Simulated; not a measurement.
## Debugging a many-body input for MgSiP2 (I-42d)

A first try at the G0W0 gap of MgSiP2 (I-42d), what the program said, and an input that works.

Program: an electronic-structure code. Level of theory: G0W0 on LDA, plane waves, PAW; PAW set soft_1. Results are calculated unless marked as measured.

**1. The structure**

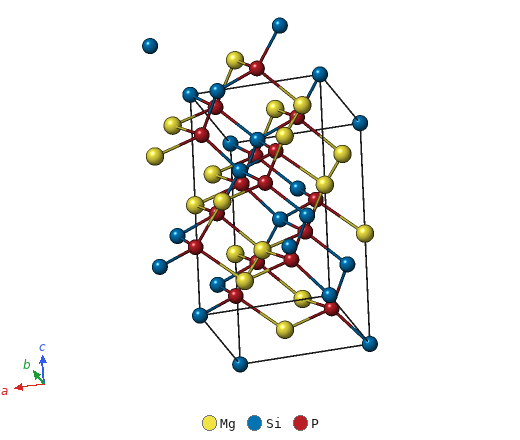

The cell as given, from a free direction (magnesium yellow, silicon blue, phosphorus red). 1×2×1 cells are drawn. This picture shows the conventional cell, with its axes. Bonds to atoms that aren't drawn are left out. Some periodic images of atoms are drawn too.

Coordinates:

```cif
data_structure
_symmetry_space_group_name_H-M 'I-42d'
_symmetry_Int_Tables_number 122
_cell_length_a 5.7210
_cell_length_b 5.7210
_cell_length_c 10.0950
_cell_angle_alpha 90.000
_cell_angle_beta 90.000
_cell_angle_gamma 90.000
_cell_volume 330.41
loop_
_atom_site_label
_atom_site_type_symbol
_atom_site_symmetry_multiplicity
_atom_site_Wyckoff_symbol
_atom_site_fract_x
_atom_site_fract_y
_atom_site_fract_z
_atom_site_occupancy
Mg1 Mg 4 b 0.50000 0.50000 0.00000 1
Si1 Si 4 a 0.00000 0.00000 0.00000 1
P1 P 8 d 0.20788 0.25000 0.12500 1
```

Geometry: measured cell, ions relaxed with LDA. The runs that relaxed it are not among those shown.

**2. First try**

The input, input.yaml:

```yaml
crystal:
  lattice:
    - [-2.8605, 2.8605, 5.0475]
    - [2.8605, -2.8605, 5.0475]
    - [2.8605, 2.8605, -5.0475]
  atoms:
    - { symbol: Mg, position: [0.5, 0.5, 0.0] }
    - { symbol: Mg, position: [0.25, 0.75, 0.5] }
    - { symbol: Si, position: [0.0, 0.0, 0.0] }
    - { symbol: Si, position: [0.75, 0.25, 0.5] }
    - { symbol: P, position: [0.375, 0.3328759064, 0.4578759064] }
    - { symbol: P, position: [0.6671240936, 0.125, 1.0421240936] }
    - { symbol: P, position: [0.875, 0.9171240936, 0.5421240936] }
    - { symbol: P, position: [0.0828759064, 0.625, -0.0421240936] }
kpoints:
  mp_grid: { grid: [4, 4, 4] }
hamiltonian:
  xc: lda
  pseudopotentials: { kind: paw, paw: { folder: soft_1 }, xc_functional: pbe }
scf:
  occupations: { method: fixed }
gw:
  n_empty_bands: 4
  ecut_chi: 40
  qp_bands: [v2, c2]
  qp_kpoints: band_edges
  screening: { model: contour_deformation }
```

The run is started by

```console
$ dft run input.yaml --threads 3 --pin off --max-ram 92160MiB --backend cuda --events-out ev --progress --plain --runs-dir out --devices 1 --max-vram 13GiB
```

Numbers of over 12 decimals in the logs are rounded to 6 here.

What it wrote:

```text
GPUs: using 1 of 1 available (devices: 1).
Engine: dft, x86_64-unknown-linux-gnu
Pseudopotentials: kind: paw
Pseudopotential: Mg, paw, valence charge 10, recommended cutoff 420 eV (normal), soft_1/Mg.paw
Pseudopotential: Si, paw, valence charge 4, recommended cutoff 420 eV (normal), soft_1/Si.paw
Pseudopotential: P, paw, valence charge 5, recommended cutoff 420 eV (normal), soft_1/P.paw
Functional definition: SPW92
  exchange = slater_x
  correlation = pw_c
device memory: the entry about to start is reckoned to put 1.5 GiB on a device that reports 49.0 GiB free (of which the cap on the GPU budget leaves the run 13.0 GiB)
GPU FFT provider: cuFFT
GPU libraries: cuBLAS 13.8.2, cuFFT 12.4.0, cuSOLVER 12.3.4
Crystal: 8 atoms, lattice volume = 165.204 Å³
Basis set: ecut = 420 eV, 3249 PW (Γ)
Bands: 32, of which v1, the nominal top of the filled ones, is band 24 counted from 1 (23 counted from 0)
Symmetry: 8 space group operations
Space group: I-42d (ITA 122), of the structure as read, at distance tolerance 5.5e-5 Å
k-points: 13 of 64 (time reversal used)
Non-local potential: Mg, projectors of the file, l = 0: 3, l = 1: 2, l = 2: 1
Non-local potential: Si, projectors of the file, l = 0: 2, l = 1: 2, l = 2: 1
Non-local potential: P, projectors of the file, l = 0: 2, l = 1: 2, l = 2: 1
PAW form: soft (Blöchl's): semilocal exchange-correlation on the pseudo side does not see the compensation charge
PAW frozen core: Mg, regenerated for the run's functional, and the local potential with it (the file was generated under x = pbe(κ = 0.804, μ = 0.219515), c = pbe(β = 0.066725))
PAW frozen core: Si, regenerated for the run's functional, and the local potential with it (the file was generated under x = pbe(κ = 0.804, μ = 0.219515), c = pbe(β = 0.066725))
PAW frozen core: P, regenerated for the run's functional, and the local potential with it (the file was generated under x = pbe(κ = 0.804, μ = 0.219515), c = pbe(β = 0.066725))
PAW one-centre angular grid: Mg, 110 points (default); XC on 64 Gauss nodes
PAW one-centre angular grid: Si, 110 points (default); XC on 64 Gauss nodes
PAW one-centre angular grid: P, 110 points (default); XC on 64 Gauss nodes
Initial density: superposition of atomic densities (chi_scale 0.1, normalization cell, long waves kept (reshape's long-wave potential 0.02 eV rms))
Initial wavefunctions: pseudopotential atomic-orbital guess
GPU buffer pool allocated for 91125 grid points (all kernels)
GPU transforms: local potential and band sums: pruned to the plane-wave sphere, on 45×45×45
Functional: x = slater, c = lda
SCF iter   1: F=—  HF=-7928.883053 eV  |F-HF|=—  |Δ(HF+E_count)|=         —  Δρ=4.28e-2  dr2=3.57e0  ethr=3.10e-3  ⟨swp⟩=5.7  Hψ=1807  notcnv=0  defer=68
preconditioner: auto → Resta (q_TF=auto, 2.220 Å⁻¹)  ε∞=4.5  [insulator: Δε(μ)=1.670 eV  Ē_g=8.679 eV  n_scr=34 (ndim 8)  ℏωp=16.3 eV  f_vac=0.000  ε∞_Penn≈4.5]
SCF iter   2: F=—  HF=-7928.008358 eV  |F-HF|=—  |Δ(HF+E_count)|=   8.75e-1  Δρ=2.26e-2  dr2=8.70e-1  ethr=3.10e-3  ⟨swp⟩=2.4  Hψ=748  notcnv=0  defer=48
SCF iter   3: F=—  HF=-7927.769574 eV  |F-HF|=—  |Δ(HF+E_count)|=   2.39e-1  Δρ=3.46e-3  dr2=2.86e-2  ethr=1.81e-3  ⟨swp⟩=2.5  Hψ=595  notcnv=0  defer=72
SCF iter   4: F=—  HF=-7927.766773 eV  |F-HF|=—  |Δ(HF+E_count)|=   2.80e-3  Δρ=9.56e-4  dr2=1.38e-3  ethr=5.95e-5  ⟨swp⟩=3.1  Hψ=638  notcnv=0  defer=78
SCF iter   5: F=—  HF=-7927.767117 eV  |F-HF|=—  |Δ(HF+E_count)|=   3.43e-4  Δρ=1.63e-4  dr2=7.09e-5  ethr=2.87e-6  ⟨swp⟩=2.0  Hψ=577  notcnv=0  defer=78
SCF iter   6: F=—  HF=-7927.767105 eV  |F-HF|=—  |Δ(HF+E_count)|=   1.15e-5  Δρ=3.05e-5  dr2=1.27e-6  ethr=1.48e-7  ⟨swp⟩=2.1  Hψ=634  notcnv=0  defer=78
SCF iter   7: F=—  HF=-7927.767105 eV  |F-HF|=—  |Δ(HF+E_count)|=   1.17e-7  Δρ=9.00e-6  dr2=1.41e-7  ethr=2.08e-10  ⟨swp⟩=15.4  Hψ=2607  notcnv=0
[...]
eigenvalues of the whole cell's RPA ε∞ on this k-mesh (on a slab, of 1 + 4πα/V) = 6.3392, 6.3392, 6.9805; static W/v taken at q = 0 is 0.152914
  bands read: the sum over 28 bands ends inside a degenerate multiplet in 2 slots, whose members it reads at an even weight; the widest, k=0: bands 28 to 29 (counted from 1) at 1/2 each
  gw.qp_kpoints: band_edges: 9 of 13 stored k-points solved, in 1 pass; an edge of the gap read off the rows below is read off those points alone
    valence top: of the k-points left out ik 5 came nearest to being solved in a further pass, in band 24 (counted from 1, as in the quasiparticle table): it holds the edge there only if its correction is more favourable than any solved in that band by at least 0.565 eV; those differ by 0.271 eV
    conduction bottom: of the k-points left out ik 8 came nearest to being solved in a further pass, in band 25 (counted from 1, as in the quasiparticle table): it holds the edge there only if its correction is more favourable than any solved in that band by at least 0.884 eV; those differ by 0.416 eV
  `?` marks the rows in doubt; gw_qp.tsv's column doubts and the gw_qp event give each row's grounds
    ik  band        ε_KS         Σx   Σc(E_QP)       V_xc       Z   E_QP_lin       E_QP  E_QP is
     0    23      4.9023   -15.6362     2.4098   -13.8529  0.7794     5.5200     5.5287  root
     0    24      5.2256   -15.4421     2.3630   -13.7792  0.7814     5.9154     5.9258  root
     0    25      6.3788    -5.5055    -1.8346    -9.3671  0.8233     8.4857     8.4057  root
     0    26      7.4325    -6.1322    -1.8819   -10.4164  0.8346     9.9866     9.8348  root ?
     1    23      4.3445   -14.8811     2.4633   -12.9593  0.7594     4.8781     4.8860  root
     1    24      4.7224   -15.4003     2.4752   -13.4949  0.7714     5.2842     5.2922  root
     1    25      7.1770    -5.8632    -1.9116   -10.0036  0.8254     9.5314     9.4058  root ?
     1    26      8.2657    -8.3551    -2.0753   -13.0940  0.8151    11.1671    10.9293  root ?
     2    23      4.8290   -15.2835     2.4856   -13.3362  0.7678     5.3602     5.3675  root
     2    24      4.8290   -15.2835     2.4856   -13.3362  0.7678     5.3602     5.3675  root
     2    25      7.4395    -7.6348    -1.8826   -11.9547  0.8256    10.0468     9.8768  root ?
     2    26      7.4395    -7.6348    -1.8826   -11.9547  0.8256    10.0468     9.8768  root ?
     3    23      4.6292   -15.1411     2.4264   -13.2804  0.7696     5.1870     5.1949  root
     3    24      4.9408   -15.3025     2.4075   -13.5351  0.7752     5.5715     5.5808  root
     3    25      7.3493    -5.8890    -1.8838   -10.0273  0.8257     9.7370     9.6038  root ?
     3    26      8.0144    -7.1968    -1.9254   -11.5905  0.8243    10.6888    10.4825  root ?
     4    23      4.6212   -15.3273     2.5038   -13.3429  0.7651     5.1335     5.1405  root
     4    24      4.7740   -15.0795     2.4752   -13.1483  0.7667     5.3106     5.3181  root
     4    25      7.7610    -7.6247    -1.9736   -12.0413  0.8194    10.4116    10.2040  root ?
     4    26      7.9583    -7.5364    -1.9808   -12.0066  0.8218    10.6693    10.4477  root ?
     6    23      4.6540   -15.2340     2.4984   -13.2532  0.7660     5.1647     5.1716  root
     6    24      4.9389   -15.3476     2.4345   -13.5193  0.7732     5.5366     5.5452  root
     6    25      7.4303    -6.6914    -1.8928   -10.9389  0.8246     9.9407     9.7849  root ?
     6    26      7.5613    -7.0333    -1.8897   -11.3938  0.8294    10.2161    10.0322  root ?
     9    23      4.3626   -15.1293     2.5831   -12.9843  0.7543     4.7950     4.8007  root
     9    24      4.8966   -15.1858     2.4421   -13.3092  0.7708     5.4543     5.4620  root
     9    25      7.1186    -6.6783    -1.8475   -10.8133  0.8240     9.5342     9.4061  root ?
     9    26      7.4675    -6.4351    -1.8930   -10.7077  0.8282    10.0094     9.8471  root ?
    10    23      4.5721   -15.2711     2.4969   -13.3047  0.7649     5.0955     5.1027  root
    10    24      4.9145   -15.0355     2.4466   -13.1549  0.7696     5.4726     5.4805  root
    10    25      7.4494    -7.0234    -1.9191   -11.3522  0.8233    10.0299     9.8591  root ?
    10    26      8.3042    -6.8928    -1.9496   -11.5335  0.8310    11.2185    10.9952  root ?
    12    23      4.6180   -15.1318     2.5809   -12.9803  0.7588     5.0422     5.0474  root
    12    24      4.6180   -15.1318     2.5809   -12.9803  0.7588     5.0422     5.0474  root
    12    25      7.0495    -6.0666    -1.7913   -10.0697  0.8294     9.3726     9.2614  root ?
    12    26      7.0495    -6.0666    -1.7913   -10.0697  0.8294     9.3726     9.2614  root ?
[key lines of the parts left out:]
SCF converged after 8 iterations
Free energy (F): -7927.767105 eV
Fermi energy:    5.225601 eV
```

It took 15 s on 1 × NVIDIA H100 80GB HBM3 (shared by 6 runs) with 3 threads of AMD EPYC 7R13 (Zen 3), shared host; peak memory 1 GiB.

Reading the cycles: dr2 is the Hartree energy of the density residual (eV), the measure of convergence; HF is the Harris–Foulkes estimate of the energy, which meets the free energy F at convergence.

**What went wrong?**

The run ended normally, though the input holds a fault or crude settings.

The fault: four empty bands in G0W0. The sums over empty states are cut off almost at the gap, so screening and correlation are far from complete.

It printed a gap of 2.48 eV, which is an artefact of the settings.

**3. A better input**

Now the one-shot GW correction: screening in the RPA, then the self-energy of the levels asked for. This step takes PAW set soft_1 files.

Changes to input.yaml since step 2:

```diff
@@ -22,4 +22,4 @@
 gw:
-  n_empty_bands: 4
-  ecut_chi: 40
+  n_empty_bands: 456
+  ecut_chi: 114
   qp_bands: [v2, c2]
```

What it wrote:

```text
GPUs: using 1 of 1 available (devices: 1).
[...]
GPU FFT provider: cuFFT
GPU libraries: cuBLAS 13.8.2, cuFFT 12.4.0, cuSOLVER 12.3.4
Crystal: 8 atoms, lattice volume = 165.204 Å³
Basis set: ecut = 420 eV, 3249 PW (Γ)
Bands: 32, of which v1, the nominal top of the filled ones, is band 24 counted from 1 (23 counted from 0)
[... 1 set-up line as in the run before ...]
[...]
k-points: 13 of 64 (time reversal used)
[...]
GPU buffer pool allocated for 91125 grid points (all kernels)
[...]
SCF iter   1: F=—  HF=-7928.883053 eV  |F-HF|=—  |Δ(HF+E_count)|=         —  Δρ=4.28e-2  dr2=3.57e0  ethr=3.10e-3  ⟨swp⟩=5.7  Hψ=1807  notcnv=0  defer=68
[...]
SCF iter   8: F=-7927.767105 eV  HF=-7927.767105 eV  |F-HF|=4.36e-10  |Δ(HF+E_count)|=  7.84e-10  Δρ=1.81e-6  dr2=5.40e-9  ethr=2.08e-10  ⟨swp⟩=2.0  Hψ=780  notcnv=0
SCF 1 converged in 8 iterations: F = -7927.767105 eV  dr2 = 5.40e-9
[...]
0    23      4.9023   -15.6362     1.3495   -13.8529  0.7504     4.4659     4.4684  root
     0    24      5.2256   -15.4421     1.2453   -13.7792  0.7508     4.8059     4.8081  root
     0    25      6.3788    -5.5055    -3.5909    -9.3671  0.7829     6.6502     6.6494  root
     0    26      7.4325    -6.1322    -3.8872   -10.4164  0.7783     7.8315     7.8295  root
     1    23      4.3445   -14.8811     1.4885   -12.9593  0.7436     3.9081     3.9112  root
     1    24      4.7224   -15.4003     1.4542   -13.4949  0.7467     4.2682     4.2712  root
     1    25      7.1770    -5.8632    -3.8158   -10.0036  0.7776     7.5029     7.5016  root
     1    26      8.2657    -8.3551    -4.2522   -13.0940  0.7559     8.7562     8.7524  root
[...]
12    23      4.6180   -15.1318     1.6576   -12.9803  0.7407     4.1201     4.1242  root
    12    24      4.6180   -15.1318     1.6576   -12.9803  0.7407     4.1201     4.1242  root
    12    25      7.0495    -6.0666    -3.7119   -10.0697  0.7795     7.3418     7.3408  root
    12    26      7.0495    -6.0666    -3.7119   -10.0697  0.7795     7.3418     7.3408  root
[key lines of the parts left out:]
SCF converged after 8 iterations
Free energy (F): -7927.767105 eV
Fermi energy:    5.225601 eV
```

It took 84 s on 1 × NVIDIA H100 80GB HBM3 (shared by 6 runs) with 3 threads; peak memory 1.8 GiB; 2.2 min of CPU time.

This step gave:

```yaml
bands_summed: 480
rpa_eps_infinity_on_this_mesh_eigenvalues: 8.489, 8.489, 8.703
plane_waves_in_the_screening_matrix: 437
q_points_in_the_mesh: 64
g0w0_gap_on_the_mesh: 1.841 eV
k_of_the_valence_top: 0, 0, 0
k_of_the_conduction_bottom: 0, 0, 0
starting_gap_on_the_mesh: 1.153 eV
z_at_the_valence_top: 0.7508
z_at_the_conduction_bottom: 0.7829
least_direct_g0w0_gap_on_the_computed_points: 1.841 eV
```

The gap on the mesh goes from 1.15 eV to 1.84 eV, a correction of +0.69 eV. Between the two edge states, bare exchange in place of the xc potential would open the gap by 5.52 eV, and correlation takes back 4.84 eV.

**4. Outcome**

| Quantity | Value |
| --- | --- |
| first try | converged after 15 s |
| better run | G0W0 gap on the mesh 1.84 eV (4×4×4 mesh, 456 empty bands, screening to 114 eV, PAW set soft_1 files) |

In words: The second run differs in: empty bands and screening cutoff (eV). Bands and cutoff are finite, so the gap is not at the basis limit. The miss can reach some tenths of an eV and take either sign; the mesh is an error of its own.

[Paths, hosts, dates, memory and timing lines, banners, echoed tables and standing remarks are left out of the program output.]

[Logs are printed without paths, hosts, clocks, repeated set-up lines and the standing remarks that a program may print on its own settings, such as how far it seeks lower states.]

[Runs of the session that timed out or met a known fault of the program may be left out.]

[Cells called generated may have been cut or substituted from an entry of the Crystallography Open Database or the Materials Project.]

[Hosts, paths, dates, database ids (printed as entryN), source tags and the programs' standing remarks are cut or masked in the printed files.]
